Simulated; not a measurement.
**Monolayer CaHBr: surface electronic structure**

Aim: the bands that angle-resolved photoemission would see on monolayer CaHBr, and the vacuum level.

Method: DFT, PBEsol, plane-wave PAW, default files, scalar-relativistic, in the first sound run; inputs show where later runs differ.

## Step 1: The structure

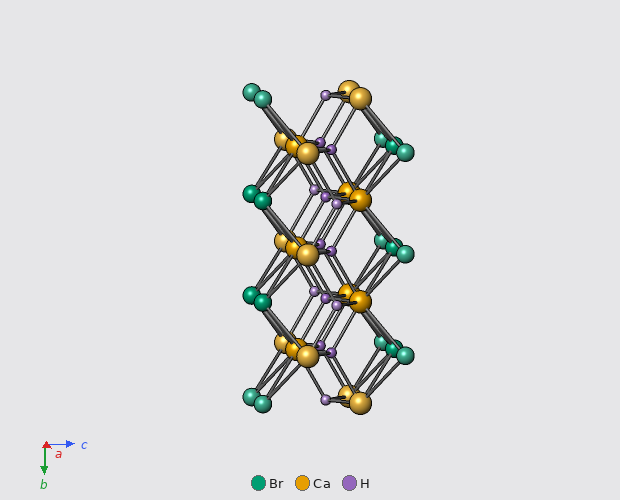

The starting structure, seen from the side, with the c axis across the page (bromine teal, calcium orange, hydrogen purple). 1×2×1 cells are drawn. Some periodic images of atoms are drawn too.

The cell holds 6 atoms: 2 Br, 2 Ca and 2 H. Its edges and angles: a = 3.858 Å, b = 3.858 Å, c = 20.221 Å, α = 90.0°, β = 90.0°, γ = 90.0°. It derives from CaHBr. How the cell was made: sheets cut from a layered crystal; 1 sheet. Regions: L1, 1 atom (1 Br); L2, 1 atom (1 Ca); L3, 2 atoms (2 H); in, 1 atom (1 Ca); rest, 1 atom (1 Br). Vacuum lies along c.

## Step 2: Relaxing the atoms

The cut or typed positions aren't at rest, and spectra shift with geometry, so the relaxation comes first. A dispersion term is on.

input.yaml

```yaml
crystal:
  lattice:
    - [3.858, 0.0, 0.0]
    - [0.0, 3.858, 0.0]
    - [0.0, 0.0, 20.22126]
  atoms:
    - { symbol: Br, position: [0.5, 0.0, 0.629103231] }
    - { symbol: Ca, position: [0.0, 0.5, 0.554771068] }
    - { symbol: H, position: [0.5, 0.5, 0.5] }
    - { symbol: H, position: [0.0, 0.0, 0.5] }
    - { symbol: Ca, position: [0.5, 0.0, 0.445228932] }
    - { symbol: Br, position: [0.0, 0.5, 0.370896769] }
kpoints:
  mp_grid: { grid: [6, 6, 1] }
scf:
  occupations: { method: fermi_dirac, width: 0.02 }
  n_extra_bands: 8
hamiltonian:
  xc: pbesol
  pseudopotentials: { kind: paw }
  dispersion: d3bj
output:
  forces: true
  write_potential: true
  volumetric_format: []
relax:
  f_tol: 0.03
  max_steps: 45
  cell: { fix: [c, alpha, beta] }
```

The run is started by

```sh
> dft run input.yaml --threads 2 --pin off --max-ram 4096MiB --backend cpu --events-out ev --progress --plain --runs-dir out
```

Numbers of over 12 decimals in the logs are rounded to 6 here.

Log:

```text
scf.n_extra_bands = 8 over 18 filled bands (N_el = 36.0): the run solves 26 bands
Engine: dft, aarch64-unknown-linux-gnu
Pseudopotentials: kind: paw
Pseudopotential: Br, paw, valence charge 7, recommended cutoff 420 eV (normal), Br.paw
Pseudopotential: Ca, paw, valence charge 10, recommended cutoff 420 eV (normal), Ca.paw
Pseudopotential: H, paw, valence charge 1, recommended cutoff 420 eV (normal), H.paw
Functional definition: PBEsol
  exchange = pbesol_x
  correlation = pbesol_c
Crystal: 6 atoms, lattice volume = 300.977 Å³
Basis set: ecut = 420 eV, 5931 PW (Γ), exchange–correlation on 54×54×288 points (8 copies of the dense FFT grid, shifted against one another)
Bands: 26, of which v1, the nominal top of the filled ones, is band 18 counted from 1 (17 counted from 0)
Symmetry: 16 space group operations
Space group: P4/nmm (ITA 129), of the structure as read, at distance tolerance 6.7e-5 Å
k-points: 10 of 36
Non-local potential: Br, projectors of the file, l = 0: 2, l = 1: 2, l = 2: 2
Non-local potential: Ca, projectors of the file, l = 0: 3, l = 1: 2, l = 2: 2
Non-local potential: H, projectors of the file, l = 0: 2, l = 1: 1
PAW form: soft (Blöchl's): semilocal exchange-correlation on the pseudo side does not see the compensation charge
PAW frozen core: Br, regenerated for the run's functional, and the local potential with it (the file was generated under x = pbe(κ = 0.804, μ = 0.219515), c = pbe(β = 0.066725))
PAW frozen core: Ca, regenerated for the run's functional, and the local potential with it (the file was generated under x = pbe(κ = 0.804, μ = 0.219515), c = pbe(β = 0.066725))
PAW one-centre angular grid: Br, 110 points (default); XC on 64 Gauss nodes
PAW one-centre angular grid: Ca, 110 points (default); XC on 64 Gauss nodes
PAW one-centre angular grid: H, 110 points (default); XC on 64 Gauss nodes
Initial density: superposition of atomic densities (neutral atoms: chi_scale 0, normalization atom), corrected by the library's trained network
Initial wavefunctions: pseudopotential atomic-orbital guess
Functional: x = pbesol(κ = 0.804, μ = 0.123457), c = pbesol(β = 0.046)
SCF iter   1: F=—  HF=-9100.549468 eV  |F-HF|=—  |Δ(HF+E_count)|=         —  Δρ=3.08e-3  dr2=2.57e-2  ethr=1.77e-3  ⟨swp⟩=18.0  Hψ=2279  notcnv=0  defer=1
preconditioner: auto → Resta (q_TF=auto, 1.915 Å⁻¹)  ε∞=2.0  [insulator: Δε(μ)=4.379 eV  Ē_g=9.411 eV  σ=0.020 eV  W_gap=1.00  n_scr=40 (ndim 8)  ℏωp=9.6 eV  f_vac=0.579  D(μ)=0.00/eV (n_scr^D=0)  ε∞_Penn≈2.0  vacuum switching on, ρ_ref=6.4e-3 e/Å³]
SCF iter   2: F=—  HF=-9100.542771 eV  |F-HF|=—  |Δ(HF+E_count)|=   6.70e-3  Δρ=1.31e-3  dr2=3.90e-3  ethr=7.14e-5  ⟨swp⟩=2.4  Hψ=488  notcnv=0  defer=31
SCF iter   3: F=—  HF=-9100.542619 eV  |F-HF|=—  |Δ(HF+E_count)|=   1.52e-4  Δρ=2.17e-4  dr2=3.26e-4  ethr=1.08e-5  ⟨swp⟩=2.8  Hψ=417  notcnv=0  defer=31
SCF iter   4: F=—  HF=-9100.542617 eV  |F-HF|=—  |Δ(HF+E_count)|=   2.70e-6  Δρ=9.28e-5  dr2=1.60e-5  ethr=9.05e-7  ⟨swp⟩=2.0  Hψ=310  notcnv=0  defer=31
SCF iter   5: F=—  HF=-9100.542457 eV  |F-HF|=—  |Δ(HF+E_count)|=   1.59e-4  Δρ=1.89e-5  dr2=1.78e-6  ethr=4.45e-8  ⟨swp⟩=2.8  Hψ=425  notcnv=0  defer=31
SCF iter   6: F=-9100.542458 eV  HF=-9100.542458 eV  |F-HF|=1.12e-7  |Δ(HF+E_count)|=   3.46e-7  Δρ=4.12e-6  dr2=4.45e-8  ethr=2.78e-10  ⟨swp⟩=8.9  Hψ=1913  notcnv=0
SCF 1 converged in 6 iterations: F = -9100.542458 eV  dr2 = 4.45e-8
  greatest PAW one-centre occupation: 0.995 electrons in one spin orbital (limit 2), on the Ca atom at site 4 (counted from 0), in its partial waves of l = 0
relax step   1: F+E_penalty+E_count = -9100.54245791 eV  Δ(F+E_penalty+E_count) = +0.000e0 eV  max|allowed force component| = 1.046e0 eV/Å  Δτ_max = 0.0000 Å  P = -0.803 GPa  Ω = 300.977 Å³  fix = [c, alpha, beta]  reactions: c -0.423 GPa  (6 SCF iters, dr2 threshold 1.00e-7 eV, accepted)
Crystal: 6 atoms, lattice volume = 297.770 Å³
Basis set: ecut = 420 eV, 5835 PW (Γ), exchange–correlation on 54×54×288 points (8 copies of the dense FFT grid, shifted against one another)
Initial density: handed on by an earlier stage of this run
Initial wavefunctions: those handed on with the density
iter 1 solved again at ethr=2.67e-4 eV; its pass at ethr=3.10e-3 eV (dr2=9.62e-2 eV) is discarded
SCF iter   1: F=—  HF=-9100.732112 eV  |F-HF|=—  |Δ(HF+E_count)|=         —  Δρ=4.30e-3  dr2=9.89e-2  ethr=2.67e-4  ⟨swp⟩=2.2  Hψ=2052  notcnv=0
preconditioner: auto → Resta (q_TF=auto, 1.918 Å⁻¹)  ε∞=2.0  [insulator: Δε(μ)=3.851 eV  Ē_g=9.650 eV  σ=0.020 eV  W_gap=1.00  n_scr=40 (ndim 8)  ℏωp=9.6 eV  f_vac=0.577  D(μ)=0.00/eV (n_scr^D=0)  ε∞_Penn≈2.0  vacuum switching on, ρ_ref=6.8e-3 e/Å³]
SCF iter   2: F=—  HF=-9100.714558 eV  |F-HF|=—  |Δ(HF+E_count)|=   1.76e-2  Δρ=2.30e-3  dr2=1.23e-2  ethr=2.67e-4  ⟨swp⟩=2.3  Hψ=450  notcnv=0  defer=1
SCF iter   3: F=—  HF=-9100.716706 eV  |F-HF|=—  |Δ(HF+E_count)|=   2.15e-3  Δρ=7.23e-4  dr2=1.75e-3  ethr=3.41e-5  ⟨swp⟩=2.8  Hψ=435  notcnv=0  defer=1
SCF iter   4: F=—  HF=-9100.717626 eV  |F-HF|=—  |Δ(HF+E_count)|=   9.20e-4  Δρ=1.50e-4  dr2=7.47e-5  ethr=4.86e-6  ⟨swp⟩=2.1  Hψ=403  notcnv=0  defer=1
SCF iter   5: F=—  HF=-9100.717545 eV  |F-HF|=—  |Δ(HF+E_count)|=   8.04e-5  Δρ=3.90e-5  dr2=4.67e-6  ethr=2.08e-7  ⟨swp⟩=2.3  Hψ=434  notcnv=0  defer=2
SCF iter   6: F=-9100.717554 eV  HF=-9100.717554 eV  |F-HF|=1.21e-7  |Δ(HF+E_count)|=   8.54e-6  Δρ=7.11e-6  dr2=1.27e-7  ethr=1.67e-9  ⟨swp⟩=11.8  Hψ=1937  notcnv=0
SCF 2 converged in 6 iterations: F = -9100.717554 eV  dr2 = 1.27e-7
relax step   2: F+E_penalty+E_count = -9100.71755398 eV  Δ(F+E_penalty+E_count) = -1.751e-1 eV  max|allowed force component| = 4.345e-1 eV/Å  Δτ_max = 0.1950 Å  P = -0.686 GPa  Ω = 297.770 Å³  energy of the carried Pulay correction = +3.048e-4 eV  fix = [c, alpha, beta]  reactions: c -0.120 GPa  (6 SCF iters, dr2 threshold 6.00e-7 eV, accepted)
Crystal: 6 atoms, lattice volume = 289.244 Å³
Basis set: ecut = 420 eV, 5611 PW (Γ), exchange–correlation on 54×54×288 points (8 copies of the dense FFT grid, shifted against one another)
iter 1 solved again at ethr=1.56e-5 eV; its pass at ethr=3.10e-3 eV (dr2=5.60e-3 eV) is discarded
SCF iter   1: F=—  HF=-9100.786871 eV  |F-HF|=—  |Δ(HF+E_count)|=         —  Δρ=1.42e-3  dr2=5.27e-3  ethr=1.56e-5  ⟨swp⟩=4.1  Hψ=1989  notcnv=0
preconditioner: auto → Resta (q_TF=auto, 1.928 Å⁻¹)  ε∞=2.0  [insulator: Δε(μ)=4.140 eV  Ē_g=9.830 eV  σ=0.020 eV  W_gap=1.00  n_scr=40 (ndim 8)  ℏωp=9.8 eV  f_vac=0.579  D(μ)=0.00/eV (n_scr^D=0)  ε∞_Penn≈2.0  vacuum switching on, ρ_ref=7.0e-3 e/Å³]
SCF iter   2: F=—  HF=-9100.785959 eV  |F-HF|=—  |Δ(HF+E_count)|=   9.12e-4  Δρ=6.35e-4  dr2=1.10e-3  ethr=1.46e-5  ⟨swp⟩=2.0  Hψ=299  notcnv=0
SCF iter   3: F=—  HF=-9100.785922 eV  |F-HF|=—  |Δ(HF+E_count)|=   3.74e-5  Δρ=8.84e-5  dr2=2.06e-5  ethr=3.07e-6  ⟨swp⟩=2.1  Hψ=368  notcnv=0
SCF iter   4: F=—  HF=-9100.785763 eV  |F-HF|=—  |Δ(HF+E_count)|=   1.58e-4  Δρ=2.53e-5  dr2=4.28e-6  ethr=5.71e-8  ⟨swp⟩=2.6  Hψ=420  notcnv=0
SCF iter   5: F=-9100.785763 eV  HF=-9100.785763 eV  |F-HF|=1.48e-7  |Δ(HF+E_count)|=   1.23e-7  Δρ=6.96e-6  dr2=3.56e-7  ethr=1.67e-9  ⟨swp⟩=9.7  Hψ=1992  notcnv=0
SCF 3 converged in 5 iterations: F = -9100.785763 eV  dr2 = 3.56e-7
relax step   3: F+E_penalty+E_count = -9100.78576311 eV  Δ(F+E_penalty+E_count) = -6.821e-2 eV  max|allowed force component| = 6.789e-2 eV/Å  Δτ_max = 0.0578 Å  P = -0.377 GPa  Ω = 289.244 Å³  energy of the carried Pulay correction = +1.131e-3 eV  fix = [c, alpha, beta]  reactions: c -0.072 GPa  (5 SCF iters, dr2 threshold 6.00e-7 eV, accepted)
[...]
relax step   4: F+E_penalty+E_count = -9100.79984725 eV  Δ(F+E_penalty+E_count) = -1.408e-2 eV  max|allowed force component| = 1.248e-2 eV/Å  Δτ_max = 0.0407 Å  P = +0.006 GPa  Ω = 280.819 Å³  energy of the carried Pulay correction = +1.972e-3 eV  fix = [c, alpha, beta]  reactions: c -0.025 GPa  (5 SCF iters, dr2 threshold 6.00e-7 eV, accepted)
Basis set: ecut = 420 eV, 5499 PW (Γ), exchange–correlation on 50×50×288 points (8 copies of the dense FFT grid, shifted against one another)
Initial wavefunctions: pseudopotential atomic-orbital guess (no wavefunctions were taken with the density)
iter 1 solved again at ethr=6.80e-6 eV; its pass at ethr=3.10e-3 eV (dr2=2.45e-3 eV) is discarded
SCF iter   1: F=—  HF=-9100.798329 eV  |F-HF|=—  |Δ(HF+E_count)|=         —  Δρ=6.24e-5  dr2=1.35e-6  ethr=6.80e-6  ⟨swp⟩=3.9  Hψ=2733  notcnv=0
eigensolver tolerance schedule: the retry pair's looser diagonalisation over-reported the residual by 1807.88 of it (diagonalisation noise at an unbounded share of the residual, at the tolerance the schedule requests for it); recorded, not acted on — ethr = c·dr2/N_el stays at c = 1.0e-1
preconditioner: auto → Resta (q_TF=auto, 1.937 Å⁻¹)  ε∞=2.0  [insulator: Δε(μ)=4.075 eV  Ē_g=9.909 eV  σ=0.020 eV  W_gap=1.00  n_scr=40 (ndim 8)  ℏωp=9.9 eV  f_vac=0.574  D(μ)=0.00/eV (n_scr^D=0)  ε∞_Penn≈2.0  vacuum switching on, ρ_ref=7.1e-3 e/Å³]
SCF iter   2: F=—  HF=-9100.798150 eV  |F-HF|=—  |Δ(HF+E_count)|=   1.79e-4  Δρ=3.12e-5  dr2=3.00e-7  ethr=3.76e-9  ⟨swp⟩=3.4  Hψ=621  notcnv=0
SCF iter   3: F=—  HF=-9100.798152 eV  |F-HF|=—  |Δ(HF+E_count)|=   1.64e-6  Δρ=4.08e-6  dr2=1.68e-8  ethr=8.34e-10  ⟨swp⟩=2.0  Hψ=340  notcnv=0
SCF iter   4: F=—  HF=-9100.798152 eV  |F-HF|=—  |Δ(HF+E_count)|=   2.18e-8  Δρ=8.45e-7  dr2=1.27e-9  ethr=4.66e-11  ⟨swp⟩=2.1  Hψ=361  notcnv=0
SCF iter   5: F=—  HF=-9100.798152 eV  |F-HF|=—  |Δ(HF+E_count)|=  8.08e-10  Δρ=2.75e-7  dr2=2.48e-10  ethr=3.52e-12  ⟨swp⟩=2.7  Hψ=412  notcnv=0
SCF iter   6: F=-9100.798152 eV  HF=-9100.798152 eV  |F-HF|=2.18e-11  |Δ(HF+E_count)|=  1.09e-10  Δρ=7.61e-8  dr2=2.17e-11  ethr=1.00e-12  ⟨swp⟩=11.6  Hψ=1643  notcnv=0
SCF 5 converged in 6 iterations: F = -9100.798152 eV  dr2 = 2.17e-11
relax step   5: F+E_penalty+E_count = -9100.79815181 eV  Δ(F+E_penalty+E_count) = +1.695e-3 eV  max|allowed force component| = 1.231e-2 eV/Å  Δτ_max = 0.0000 Å  P = +0.003 GPa  Ω = 280.819 Å³  fix = [c, alpha, beta]  reactions: c -0.026 GPa  stress off target by 1.74e-2 GPa on what of the cell is left free  SCF on the basis re-selected at this cell (its energy is not comparable with the rows above)  (6 SCF iters)
basis re-selected at this cell: Δ(F+E_penalty+E_count) = +1.695e-3 eV, ΔP = -0.003 GPa vs the last step (what re-selecting the basis moved, of the pressure what is left beyond the Pulay correction that the steps carried, after the strain that the cell walked since its last selection, with what the two solves' SCF thresholds leave and, on support functions, any second-order correction that the steps lacked; it is no measure of the basis error at this ecutwfc). The dense FFT grid was sized anew with the basis: this SCF ran on 25×25×144 points, the steps before it on 27×27×144, so part of this shift can come from that change (see relax.cell in the input reference). [rest of the remark cut]
WARN: The input density's exchange-correlation potential varies sharply where the density is thin. Do not read a vacuum level from v_tot or v_xc, or from such a field of the output density. On a cell that repeats whose density bears no net charge and no dipole along the vacuum's axis use v_es (v_loc + v_h of the components); under efield.dipole_correction with no amplitude use v_es + v_field, which holds any external [...]
SCF converged after 6 iterations
Free energy (F): -9100.798152 eV
Harris-Foulkes:  -9100.798152 eV  (|F-HF|=2.18e-11)
Internal energy: -9100.798152 eV  (E = F + TS)
E sigma→0 (E₀):  -9100.798152 eV
Fermi energy:    -0.241745 eV
--- Per-component energies (eV) ---
  E_band       = -546.826884
  E_kinetic    = 853.695689
  E_local      = -14362.236109  (includes V_loc(G=0)·N_el)
  E_nonlocal   = 273.155000
  E_hartree    = 6708.968418
  E_xc         = -815.376265
  E_vxc        = -575.240505  (∫ρ·V_xc dr)
  E_paw        = -6080.178871  (= ΣΔE_a)
  E_vpaw       = -154.134959  (= ΣTr[D̂ρ^β])
  E_aug_tail   = -0.002364  (compensation charges beyond the density's cutoff)
  E_ewald      = 4321.677892
  E_disp       = -0.923672  (pairwise vdW)
  E_core_change = 0.422129  (= ΣΔE_core)
  E_smearing   = -0.000000  (= −TS)
  E_closure    = -0.000000  (closes the sum)
  Σ components = -9100.798152   (vs F -9100.798152, Δ=0.00e0)
--- Forces (eV/Å), atoms counted from 1 ---
  atom   1  Br    -0.00000000     0.00000000    -0.01230635
  atom   2  Ca    -0.00000000     0.00000000     0.01215134
  atom   3  H     -0.00000000     0.00000000    -0.00000000
  atom   4  H     -0.00000000     0.00000000     0.00000000
  atom   5  Ca     0.00000000     0.00000000    -0.01215134
  atom   6  Br     0.00000000     0.00000000     0.01230635
  max |Σ_I F_I| component: 6.31e-29 eV/Å
--- Stress (GPa, compression-positive) ---
        0.017371       0.000000      -0.000000
        0.000000       0.017371      -0.000000
       -0.000000      -0.000000      -0.026174
  P = ⅓ Tr σ = 0.0029 GPa (0.029 kbar)
--- Band table (eV; the first three rows and the last of 10) ---
  k-point 0: bands = [... 14 lower, -3.0321, -3.0321, -2.8102, -2.2872, 1.7885, 2.5173, 3.1656, 3.3596, ... 4 higher]
  k-point 1: bands = [... 14 lower, -3.0402, -3.0201, -2.6622, -2.3127, 2.1940, 2.5545, 2.9061, 3.1778, ... 4 higher]
  k-point 2: bands = [... 14 lower, -3.0256, -3.0058, -2.6628, -2.6542, 2.3327, 2.5431, 3.0941, 3.5249, ... 4 higher]
  k-point 9: bands = [... 14 lower, -3.6827, -3.6827, -3.2103, -3.2103, 2.3083, 2.3083, 4.0106, 4.0106, ... 4 higher]
--- Relaxed structure (4 steps of the walk, 4 accepted, 1 SCFs on fresh bases) ---
  F+E_penalty+E_count = -9100.79815181 eV   max|allowed force component| = 1.231e-2 eV/Å   (the final SCF, on the basis selected at the relaxed cell)
  cell:  # Å, volume = 280.8190 Å³
    - [3.726569, 0, 0.0]
    - [0, 3.726569, 0.0]
    - [0.0, 0.0, 20.22126]
  atoms:
    - { symbol: Br, position: [0.5, 0, 0.629897] }
    - { symbol: Ca, position: [0, 0.5, 0.563188] }
    - { symbol: H, position: [0.5, 0.5, 0.500000] }
    - { symbol: H, position: [0, 0, 0.500000] }
    - { symbol: Ca, position: [0.5, 0, 0.436812] }
    - { symbol: Br, position: [0, 0.5, 0.370103] }
```

Wall time 9.3 s (2 threads of Arm Neoverse V2, shared host); peak memory 0.5 GiB.

The steps of the relaxation:

```
step  energy less that of the first step (eV)  largest force component (eV/Å)  pressure (GPa)  volume (Å³)
   1                                   0.0000                          1.0461           -0.80       300.98
   2                                  -0.1751                          0.4345           -0.69       297.77
   3                                  -0.2433                          0.0679           -0.38       289.24
   4                                  -0.2574                          0.0125            0.01       280.82
  5*                                  -0.2557                          0.0123            0.00       280.82
```

Relaxation steps marked * repeat the geometry before them on a plane-wave basis chosen anew for their cell, so energy and pressure can jump there.

The run keeps the 16 symmetry operations that it works with, so distortions that break them were not tested.

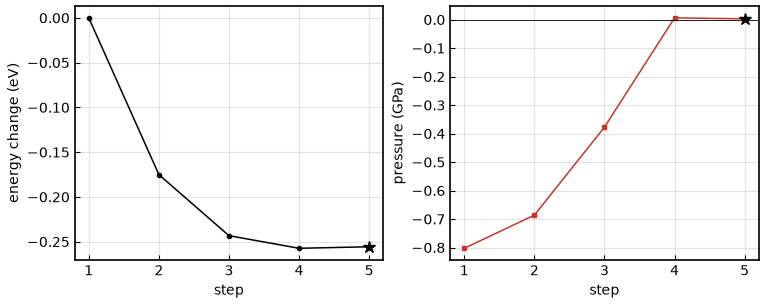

Energy and pressure along the relaxation. Stars mark steps on a basis chosen anew.

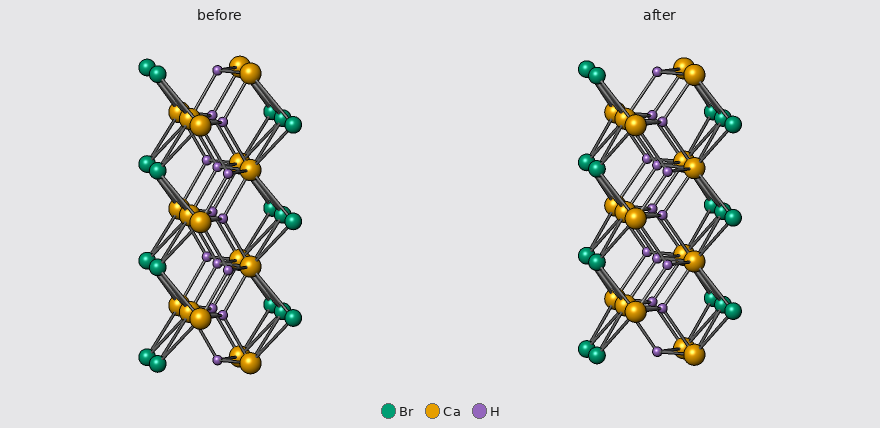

The structure before and after the relaxation, drawn at the same scale.

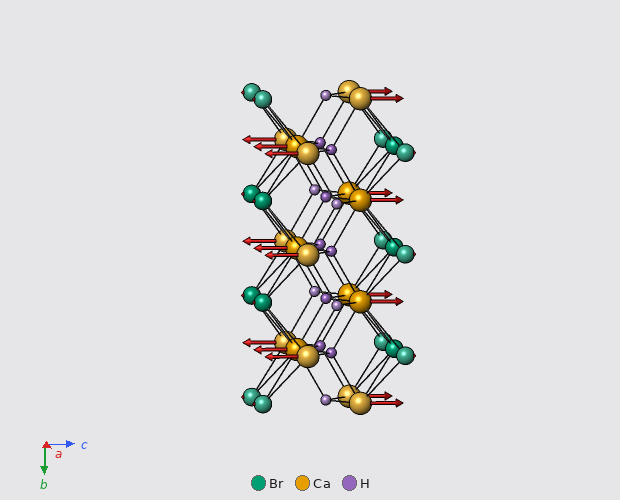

Displacements in the relaxation, exaggerated, measured against the changing cell; the longest in the cell stands for 0.17 Å. 1×2×1 cells are drawn. Some periodic images of atoms are drawn too.

```
cell as run  before  after  change
      a (Å)   3.858  3.727  -3.4 %
      b (Å)   3.858  3.727  -3.4 %
```

The atoms that moved most (Å, along periodic axes as changes of fractional coordinates times the final cell, across vacuum about the mean position):

```
atom     dx     dy      dz  length
 Ca2  0.000  0.000   0.170   0.170
 Ca5  0.000  0.000  -0.170   0.170
 Br1  0.000  0.000   0.016   0.016
 Br6  0.000  0.000  -0.016   0.016
```

The relaxed structure:

```xyz
6
Lattice="3.7266 0.0000 0.0000 0.0000 3.7266 0.0000 0.0000 0.0000 20.2213" Properties=species:S:1:pos:R:3
Br    1.8633    0.0000   12.7373
Ca    0.0000    1.8633   11.3884
H     1.8633    1.8633   10.1106
H     0.0000    0.0000   10.1106
Ca    1.8633    0.0000    8.8329
Br    0.0000    1.8633    7.4839
```

This step gave:

```
free energy                                                         : -9100.7982 eV
Fermi energy                                                        : -0.2417 eV
symmetry operations                                                 : 16
pressure                                                            : 0.002856 GPa
gap on the k-mesh                                                   : 4.076 eV
ionisation potential, upper face                                    : 6.776 eV
upper vacuum level less the lowest empty level (Kohn–Sham affinity) : 2.700 eV
ionisation potential, lower face                                    : 6.776 eV
```

The relaxation ends with a largest force component of 0.012 eV/Å.

(Continued in part 2 of 3.)

[Logs are printed without paths, hosts, clocks, repeated set-up lines and the standing remarks that a program may print on its own settings, such as how far it seeks lower states.]

[Hosts, paths, dates, database ids (printed as entryN), source tags and the programs' standing remarks are cut or masked in the printed files.]

[Maps of the electrostatic potential energy from the program leave out the sawtooth potential of an applied field or a dipole correction, so their vacuum need not be flat; work functions include it.]
